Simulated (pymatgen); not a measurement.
# Replacing Ni by Mn in NiPNH₆O₅: what the powder lines tell

NiPNH₆O₅, orthorhombic, space group Pmn2₁ (No. 31); a = 5.541 Å, b = 8.797 Å and c = 4.697 Å (computed by DFT). Kinematic patterns for neutrons of 1.622 Å, with 30 % of the Ni atoms replaced at random by Mn. Each pattern is scaled to its strongest line.

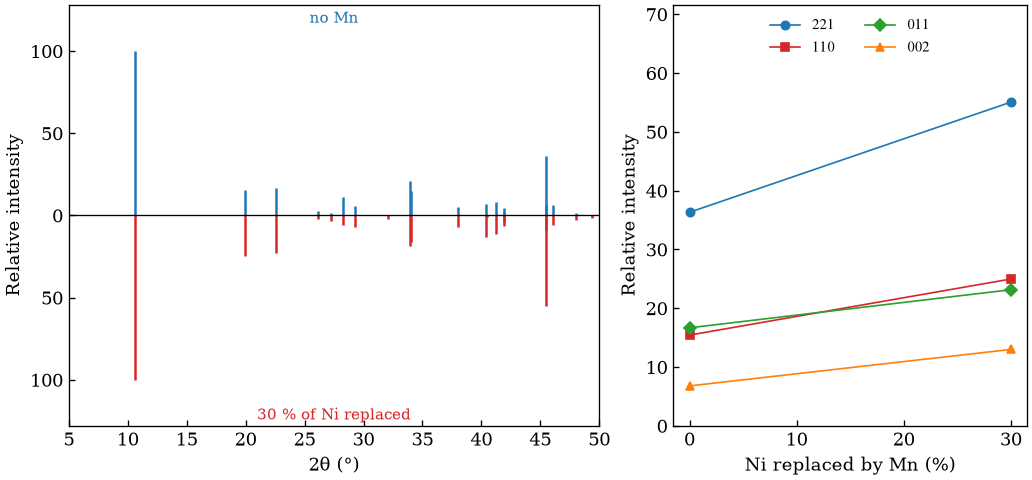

(221) at 45.49° changes most, from 36 % of the strongest line to 55 %. For neutrons Ni has a scattering length of 10.3 fm and Mn one of −3.7 fm, so the site's average goes to 6.1 fm. The cell was kept fixed, so the lines stay where they are; in a real solid solution the lattice constants would change too and shift them. Whether NiPNH₆O₅ takes this structure at room conditions isn't tested here.

Wall times of the underlying runs (pymatgen, neutron powder pattern, NiPH6NO5): 2 runs, 2.2 s each, on 1 thread of Arm Neoverse N1, shared host.
